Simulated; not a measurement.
# HgBr: from the listed structure to its properties

The task, for HgBr: find the equilibrium cell, compute bands, density of states and charges, locate the band edges and the effective masses and compare with the cell as listed.

Program: an electronic-structure code. Level of theory: DFT PBE+D3(BJ), scalar-relativistic, plane waves, PAW. These are calculated values, not measurements.

1 further run of the same task is left out (it didn't finish).

### Step 1. Starting point

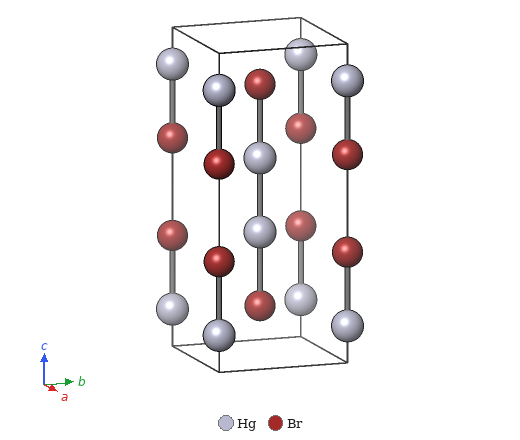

Start, viewed slightly off an axis; mercury light grey, bromine red. Atoms on the faces are drawn again on the opposite ones. The cell drawn here is the conventional one.

As a file:

```cif
data_structure
_symmetry_space_group_name_H-M 'P 1'
_symmetry_Int_Tables_number 1
_cell_length_a 6.4631
_cell_length_b 6.4631
_cell_length_c 6.4631
_cell_angle_alpha 137.737
_cell_angle_beta 137.737
_cell_angle_gamma 61.306
_cell_volume 120.74
loop_
_atom_site_label
_atom_site_type_symbol
_atom_site_fract_x
_atom_site_fract_y
_atom_site_fract_z
_atom_site_occupancy
Hg1 Hg 0.11600 0.11600 0.00000 1
Hg2 Hg 0.88400 0.88400 0.00000 1
Br1 Br 0.34700 0.34700 0.00000 1
Br2 Br 0.65300 0.65300 0.00000 1
```

Source of the structure: the Crystallography Open Database.

### Step 2. A first look at the start

input.yaml reads:

```yaml
crystal:
  lattice:
    - [-2.33, 2.33, 5.56]
    - [2.33, -2.33, 5.56]
    - [2.33, 2.33, -5.56]
  atoms:
    - { symbol: Hg, position: [0.116, 0.116, 0.0] }
    - { symbol: Hg, position: [0.884, 0.884, 0.0] }
    - { symbol: Br, position: [0.347, 0.347, 0.0] }
    - { symbol: Br, position: [0.653, 0.653, 0.0] }
basis:
  ecutwfc: 420
kpoints:
  mp_grid: { grid: [6, 6, 6] }
hamiltonian:
  xc: pbe
  dispersion: d3bj
scf:
  occupations: { method: gaussian, width: 0.1 }
output:
  forces: true
  stress: true
  eigenvalues: true
```

Command:

```sh
> dft run input.yaml --threads 1 --pin off --max-ram 2560MiB --backend cpu --events-out ev --progress --plain --runs-dir out
```

What it wrote:

```text
Warning: RAYON_NUM_THREADS=1 ignored (pool sized by the plan → 1); use --threads N
Engine: dft, aarch64-unknown-linux-gnu
Pseudopotentials: kind: paw
Pseudopotential: Hg, paw, valence charge 20, recommended cutoff 420 eV (normal), Hg.paw
Pseudopotential: Br, paw, valence charge 7, recommended cutoff 420 eV (normal), Br.paw
Functional definition: PBE
  parameter kappa = 0.804
  parameter beta = 0.06672455060314922
  exchange = pbe_x(kappa = kappa, mu = beta*pi^2/3)
  correlation = pbe_c(beta = beta)
Crystal: 4 atoms, lattice volume = 120.739 Å³
Basis set: ecut = 420 eV, 2339 PW (Γ), exchange–correlation on 90×90×90 points (8 copies of the dense FFT grid, shifted against one another)
Bands: 33, of which v1, the nominal top of the filled ones, is band 27 counted from 1 (26 counted from 0)
Symmetry: 16 space group operations
Space group: I4/mmm (ITA 139), of the structure as read, at distance tolerance 4.9e-5 Å
k-points: 30 of 216
Non-local potential: Hg, projectors of the file, l = 0: 3, l = 1: 2, l = 2: 2, l = 3: 1
Non-local potential: Br, projectors of the file, l = 0: 2, l = 1: 2, l = 2: 2
PAW form: soft (Blöchl's): semilocal exchange-correlation on the pseudo side does not see the compensation charge
PAW one-centre angular grid: Hg, 590 points (default); XC on 64 Gauss nodes
PAW one-centre angular grid: Br, 110 points (default); XC on 64 Gauss nodes
Initial density: superposition of atomic densities (neutral atoms: chi_scale 0, normalization atom), corrected by the library's trained network
Initial wavefunctions: pseudopotential atomic-orbital guess
Functional: x = pbe(κ = 0.804, μ = 0.2195149727645171), c = pbe(β = 0.06672455060314922)
SCF iter   1: F=—  HF=-33196.076309 eV  |F-HF|=—  |Δ(HF+E_count)|=         —  Δρ=9.56e-4  dr2=1.31e-3  ethr=1.77e-3  ⟨swp⟩=6.9  Hψ=4358  notcnv=0  defer=1
preconditioner: auto → Resta (q_TF=auto, 2.386 Å⁻¹)  ε∞=4.8  [insulator: Δε(μ)=1.944 eV  Ē_g=10.707 eV  σ=0.100 eV  W_gap=1.00  n_scr=32 (ndim 8)  ℏωp=20.8 eV  f_vac=0.083  D(μ)=0.00/eV (n_scr^D=0)  ε∞_Penn≈4.8]
SCF iter   2: F=—  HF=-33196.078351 eV  |F-HF|=—  |Δ(HF+E_count)|=   2.04e-3  Δρ=5.14e-4  dr2=1.86e-4  ethr=2.42e-6  ⟨swp⟩=3.6  Hψ=2453  notcnv=0  defer=1
SCF iter   3: F=—  HF=-33196.078430 eV  |F-HF|=—  |Δ(HF+E_count)|=   7.93e-5  Δρ=2.44e-4  dr2=4.01e-5  ethr=3.44e-7  ⟨swp⟩=2.2  Hψ=1457  notcnv=0
automatic band count: iteration 3 solves 32 bands in place of 33: the levels show a gap, and the empty bands left out lie too high to hold charge; the band table lists the bands solved (type scf.n_extra_bands for more)
SCF iter   4: F=—  HF=-33196.078392 eV  |F-HF|=—  |Δ(HF+E_count)|=   3.87e-5  Δρ=2.79e-5  dr2=9.24e-7  ethr=7.42e-8  ⟨swp⟩=2.0  Hψ=1515  notcnv=0
SCF iter   5: F=—  HF=-33196.078393 eV  |F-HF|=—  |Δ(HF+E_count)|=   1.65e-6  Δρ=9.16e-6  dr2=1.51e-7  ethr=1.71e-9  ⟨swp⟩=2.0  Hψ=1487  notcnv=0
SCF iter   6: F=-33196.078394 eV  HF=-33196.078394 eV  |F-HF|=1.52e-8  |Δ(HF+E_count)|=   2.49e-7  Δρ=3.57e-6  dr2=2.11e-8  ethr=1.85e-10  ⟨swp⟩=7.7  Hψ=4079  notcnv=0
SCF 1 converged in 6 iterations: F = -33196.078394 eV  dr2 = 2.11e-8
SCF converged after 6 iterations
Free energy (F): -33196.078394 eV
Harris-Foulkes:  -33196.078394 eV  (|F-HF|=1.52e-8)
Internal energy: -33196.078394 eV  (E = F + TS)
E sigma→0 (E₀):  -33196.078394 eV
Fermi energy:    6.977837 eV
--- Per-component energies (eV) ---
  E_band       = -1064.170085
  E_kinetic    = 1473.906866
  E_local      = -7573.020481  (includes V_loc(G=0)·N_el)
  E_nonlocal   = 286.781403
  E_hartree    = 3192.835639
  E_xc         = -968.306876
  E_vxc        = -729.636731  (∫ρ·V_xc dr)
  E_paw        = -24383.322298  (= ΣΔE_a)
  E_vpaw       = -907.866269  (= ΣTr[D̂ρ^β])
  E_aug_tail   = 0.001857  (compensation charges beyond the density's cutoff)
  E_ewald      = -5223.785826
  E_disp       = -1.168677  (pairwise vdW)
  E_smearing   = -0.000000  (= −TS)
  E_closure    = -0.000000  (closes the sum)
  Σ components = -33196.078394   (vs F -33196.078394, Δ=0.00e0)
--- Forces (eV/Å), atoms counted from 1 ---
  atom   1  Hg     0.00000000    -0.00000000     0.06768990
  atom   2  Hg    -0.00000000    -0.00000000    -0.06768990
  atom   3  Br     0.00000000    -0.00000000     0.07805157
  atom   4  Br     0.00000000     0.00000000    -0.07805157
  max |Σ_I F_I| component: 1.39e-17 eV/Å
--- Stress (GPa, compression-positive) ---
        0.165554       0.000000       0.000000
        0.000000       0.165554      -0.000000
        0.000000      -0.000000       1.965099
  P = ⅓ Tr σ = 0.7654 GPa (7.654 kbar)
--- Band table (eV; the first three rows and the last of 30) ---
  k-point 0: bands = ["-107.4282", "-107.4209", "-56.0605", "-55.9129", "-55.8422", "-55.8422", "-55.8292", "-55.8292", "-8.1977", "-7.6170", "-1.0248", "0.1135", "0.1135", "0.7051", "0.7197", "0.8595", "0.9532", "0.9532", "0.9569", "1.2708", "2.8669", "3.1997", "3.2621", "4.3216", "4.3216", "4.7338", "4.7338", "9.1077", "11.8668", "11.8668", "12.8228", "13.1552"]
  k-point 1: bands = ["-107.4282", "-107.4209", "-56.0605", "-55.9130", "-55.8422", "-55.8422", "-55.8292", "-55.8291", "-8.1315", "-7.6423", "-1.0174", "0.0550", "0.1068", "0.6638", "0.7292", "0.8296", "0.8390", "0.9706", "1.0746", "1.2137", "2.4210", "2.9795", "3.3224", "4.1721", "4.6463", "5.0855", "5.4640", "9.2821", "10.4070", "11.2483", "13.2033", "13.2711"]
  k-point 2: bands = ["-107.4282", "-107.4209", "-56.0605", "-55.9130", "-55.8423", "-55.8422", "-55.8292", "-55.8291", "-8.0057", "-7.7032", "-1.0081", "-0.0339", "0.0958", "0.6840", "0.7880", "0.8232", "0.8284", "0.9897", "1.1481", "1.1849", "2.2401", "3.0714", "3.5922", "3.8708", "4.4194", "4.8296", "5.3713", "9.3481", "10.8350", "11.1231", "12.5295", "12.6549"]
  k-point 29: bands = ["-107.4282", "-107.4209", "-56.0604", "-55.9130", "-55.8423", "-55.8423", "-55.8291", "-55.8291", "-7.9812", "-7.8358", "-1.0233", "0.0061", "0.0061", "0.6517", "0.7708", "0.7866", "0.9039", "0.9141", "1.1962", "1.1962", "2.0844", "3.5459", "3.8074", "3.8074", "5.0352", "5.0352", "5.2016", "8.5362", "11.5407", "12.5736", "13.1908", "13.1908"]
```

Run time: 4.8 s. Hardware: 1 thread of Arm Neoverse V2, shared host; peak memory 0.41 GiB.

Read-out: pressure 0.8 GPa, largest force 0.08 eV/Å, gap on this mesh 1.94 eV. By this gap the next run takes a mesh of 8×8×8 and a smearing of 0.02 eV.

[end of part 1 of 4]
